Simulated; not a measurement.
**Single-point calculation, with input and output: CdS**

- system: CdS (P3₁21, 6 atoms in the cell)
- method: DFT PBE, scalar-relativistic, plane waves, PAW, no spin polarisation

The structure was made by swapping elements on the sites of another compound; it need not be a known phase. It belongs to a series of runs on one base structure; here: band edges sought over the zone.

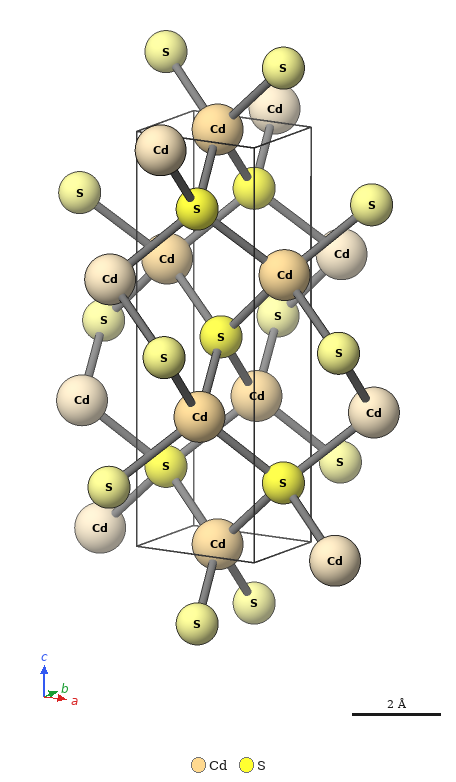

**Figure 1.** The structure (ball-and-stick view of the cell of the calculation, seen slightly off an axis; neighbours outside the cell are drawn fainter).

Results in brief

- outcome: converged
- space group (tolerance 0.01 Å): P3₁21 (152)
- electrons treated: 78
- free energy: −27472.8010 eV
- Fermi energy: 8.338 eV
- gap on the k-point mesh: 0.54 eV
- gap on the band path: 0.54 eV
- pressure: 0.01 GPa
- largest force (length of the vector): 0.003 eV/Å
- hardware: 1 thread of Intel Xeon @ 2.90GHz (Ice Lake), 192 GiB of memory available, shared host
- wall time: 50 s
- peak memory: 0.6 GiB

Input
```yaml
crystal:
  lattice:
    - [4.0790161888, 0.0, 0.0]
    - [-2.0395080944, 3.532531642, 0.0]
    - [0.0, 0.0, 9.584609144]
  atoms:
    - { symbol: Cd, position: [0.4644192604, 0.4644192604, 0.0] }
    - { symbol: Cd, position: [0.0, 0.5355807396, 0.6666666667] }
    - { symbol: Cd, position: [0.5355807396, 0.0, 0.3333333333] }
    - { symbol: S, position: [0.484318009, 0.484318009, 0.5] }
    - { symbol: S, position: [0.0, 0.515681991, 0.1666666667] }
    - { symbol: S, position: [0.515681991, 0.0, 0.8333333333] }
basis:
  ecutwfc: 420
kpoints:
  mp_grid: { grid: [12, 12, 4] }
  band_path: { path: [VBM, CBM], npoints: 2 }
hamiltonian:
  xc: pbe
scf:
  occupations: { method: gaussian, width: 0.02 }
output:
  forces: true
  stress: true
  eigenvalues: true
checkpoint:
  read: start.run
  write: ck
  compress: false
  write_wavefunctions: false
  write_every: 100000
```

Command:
```bash
dft run input.yaml --threads 1 --pin off --max-ram 2560MiB --backend cpu --events-out ev --progress --plain --runs-dir out
```

What the program printed
```
Engine: dft, x86_64-unknown-linux-gnu
Pseudopotentials: kind: paw
Pseudopotential: Cd, paw, valence charge 20, recommended cutoff 420 eV (normal), Cd.paw
Pseudopotential: S, paw, valence charge 6, recommended cutoff 420 eV (normal), S.paw
Functional definition: PBE
  parameter kappa = 0.804
  parameter beta = 0.06672455060314922
  exchange = pbe_x(kappa = kappa, mu = beta*pi^2/3)
  correlation = pbe_c(beta = beta)
Crystal: 6 atoms, lattice volume = 138.107 Å³
Basis set: ecut = 420 eV, 2697 PW (Γ), exchange–correlation on 60×60×144 points (8 copies of the dense FFT grid, shifted against one another)
Bands: 47, of which v1, the nominal top of the filled ones, is band 39 counted from 1 (38 counted from 0)
Symmetry: 6 space group operations
Space group: P3121 (ITA 152), of the structure as read, at distance tolerance 5.2e-5 Å
k-points: 69 of 576 (time reversal used)
Non-local potential: Cd, projectors of the file, l = 0: 3, l = 1: 2, l = 2: 2, l = 3: 1
Non-local potential: S, projectors of the file, l = 0: 2, l = 1: 2, l = 2: 2
PAW form: soft (Blöchl's): semilocal exchange-correlation on the pseudo side does not see the compensation charge
PAW one-centre angular grid: Cd, 590 points (default); XC on 64 Gauss nodes
PAW one-centre angular grid: S, 110 points (default); XC on 64 Gauss nodes
Initial density: read from a saved state, or passed on in memory by an earlier SCF of this step, an earlier step, the calling program or the single point that the run made first
Initial wavefunctions: pseudopotential atomic-orbital guess
Functional: x = pbe(κ = 0.804, μ = 0.2195149727645171), c = pbe(β = 0.06672455060314922)
iter 1 solved again at ethr=1.06e-7 eV; its pass at ethr=3.10e-3 eV (dr2=8.28e-5 eV) is discarded
SCF iter   1: F=—  HF=-27472.801009 eV  |F-HF|=—  |Δ(HF+E_count)|=         —  Δρ=3.43e-7  dr2=7.55e-11  ethr=1.06e-7  ⟨swp⟩=3.0  Hψ=21318  notcnv=0
eigensolver tolerance schedule: the retry pair's looser diagonalisation over-reported the residual by 1096704.71 of it (diagonalisation noise at an unbounded share of the residual, at the tolerance the schedule requests for it); recorded, not acted on — ethr = c·dr2/N_el stays at c = 1.0e-1
preconditioner: auto → Resta (q_TF=auto, 2.480 Å⁻¹)  ε∞=5.3  [insulator: Δε(μ)=0.537 eV  Ē_g=11.156 eV  σ=0.020 eV  W_gap=1.00  n_scr=36 (ndim 8)  ℏωp=23.2 eV  f_vac=0.000  D(μ)=0.00/eV (n_scr^D=0)  ε∞_Penn≈5.3]
SCF iter   2: F=-27472.801009 eV  HF=-27472.801009 eV  |F-HF|=7.28e-12  |Δ(HF+E_count)|=   1.90e-9  Δρ=1.64e-7  dr2=2.65e-11  ethr=1.00e-12  ⟨swp⟩=6.0  Hψ=10984  notcnv=0
SCF 1 converged in 2 iterations: F = -27472.801009 eV  dr2 = 2.65e-11
  greatest PAW one-centre occupation: 1.000 electrons in one spin orbital (limit 2), on the Cd atom at site 2 (counted from 0), in its partial waves of l = 0
NSCF: frozen V_eff on 34 k-points
NSCF: frozen V_eff on 34 k-points
NSCF: frozen V_eff on 10 k-points
NSCF: frozen V_eff on 8 k-points
NSCF: frozen V_eff on 8 k-points
NSCF: frozen V_eff on 8 k-points
NSCF: frozen V_eff on 8 k-points
NSCF: frozen V_eff on 4 k-points
NSCF: frozen V_eff on 3 k-points
SCF converged after 2 iterations
Free energy (F): -27472.801009 eV
Harris-Foulkes:  -27472.801009 eV  (|F-HF|=7.28e-12)
Internal energy: -27472.801009 eV  (E = F + TS)
E sigma→0 (E₀):  -27472.801009 eV
Fermi energy:    8.337737 eV
--- Per-component energies (eV) ---
  E_band       = -1447.573154
  E_kinetic    = 1832.345357
  E_local      = -11393.190254  (includes V_loc(G=0)·N_el)
  E_nonlocal   = 187.293850
  E_hartree    = 5244.404855
  E_xc         = -820.048469
  E_vxc        = -925.191776  (∫ρ·V_xc dr)
  E_paw        = -14052.230166  (= ΣΔE_a)
  E_vpaw       = -1637.640272  (= ΣTr[D̂ρ^β])
  E_aug_tail   = 0.000044  (compensation charges beyond the density's cutoff)
  E_ewald      = -8471.376226
  E_smearing   = -0.000000  (= −TS)
  E_closure    = 0.000000  (closes the sum)
  Σ components = -27472.801009   (vs F -27472.801009, Δ=0.00e0)
--- Forces (eV/Å), atoms counted from 1 ---
  atom   1  Cd     0.00143701     0.00248897     0.00000000
  atom   2  Cd     0.00143701    -0.00248897    -0.00000000
  atom   3  Cd    -0.00287401     0.00000000     0.00000000
  atom   4  S      0.00126352     0.00218848     0.00000000
  atom   5  S      0.00126352    -0.00218848     0.00000000
  atom   6  S     -0.00252704     0.00000000     0.00000000
  max |Σ_I F_I| component: 7.76e-17 eV/Å
--- Stress (GPa, compression-positive) ---
        0.006955       0.000000       0.000000
        0.000000       0.006955      -0.000000
        0.000000       0.000000       0.002637
  P = ⅓ Tr σ = 0.0055 GPa (0.055 kbar)
--- Band table (eV; the first three rows and the last of 69) ---
  k-point 0: bands = ["-93.5443", "-93.5442", "-93.5442", "-54.6449", "-54.6449", "-54.6448", "-54.6091", "-54.6091", "-54.6084", "-54.5933", "-54.5933", "-54.5932", "-4.5148", "-3.8936", "-3.8936", "0.0945", "0.0945", "0.2783", "0.2943", "0.2943", "0.4325", "0.4443", "0.4446", "0.4446", "0.4636", "0.4781", "0.4781", "0.5301", "0.6042", "0.6042", "4.2904", "4.2904", "6.2932", "7.4291", "7.4291", "7.5830", "7.6085", "7.6085", "7.6889", "8.6061", "11.3748", "11.3748", "14.0194", "14.0194", "15.0086", "15.0086", "15.8674"]
  k-point 1: bands = ["-93.5443", "-93.5442", "-93.5442", "-54.6449", "-54.6449", "-54.6448", "-54.6093", "-54.6088", "-54.6084", "-54.5933", "-54.5933", "-54.5932", "-4.4649", "-4.1177", "-3.7153", "0.0119", "0.2104", "0.2538", "0.2829", "0.3167", "0.4209", "0.4221", "0.4339", "0.4521", "0.4526", "0.4672", "0.5124", "0.5306", "0.5679", "0.6558", "3.7356", "5.0775", "6.3847", "7.0108", "7.1328", "7.4318", "7.4958", "7.5833", "7.9383", "9.2558", "10.8843", "11.5929", "13.6584", "14.6778", "14.9047", "15.3681", "15.8553"]
  k-point 2: bands = ["-93.5443", "-93.5443", "-93.5442", "-54.6449", "-54.6448", "-54.6448", "-54.6093", "-54.6086", "-54.6086", "-54.5933", "-54.5932", "-54.5932", "-4.3237", "-4.3237", "-3.6465", "-0.0181", "0.2359", "0.2983", "0.2983", "0.3326", "0.3326", "0.4319", "0.4319", "0.4440", "0.4440", "0.4737", "0.5258", "0.5427", "0.5427", "0.6867", "3.5300", "5.9874", "5.9874", "6.7344", "6.7344", "7.4306", "7.5382", "7.5382", "8.0694", "10.1397", "10.1397", "11.6412", "13.5507", "15.1216", "15.2761", "15.5608", "15.5608"]
  k-point 68: bands = ["-93.5442", "-93.5442", "-93.5442", "-54.6452", "-54.6452", "-54.6451", "-54.6090", "-54.6090", "-54.6087", "-54.5935", "-54.5935", "-54.5935", "-3.7626", "-3.7626", "-3.7411", "0.0413", "0.3390", "0.3390", "0.3569", "0.3751", "0.3751", "0.4252", "0.4976", "0.4976", "0.5705", "0.5705", "0.6215", "0.8036", "1.0066", "1.0066", "3.6875", "4.5403", "4.5403", "5.4501", "5.4501", "5.7749", "5.7749", "6.5626", "7.4521", "11.6629", "11.6629", "11.6921", "13.1514", "13.3640", "13.3640", "14.0292", "15.7254"]
```
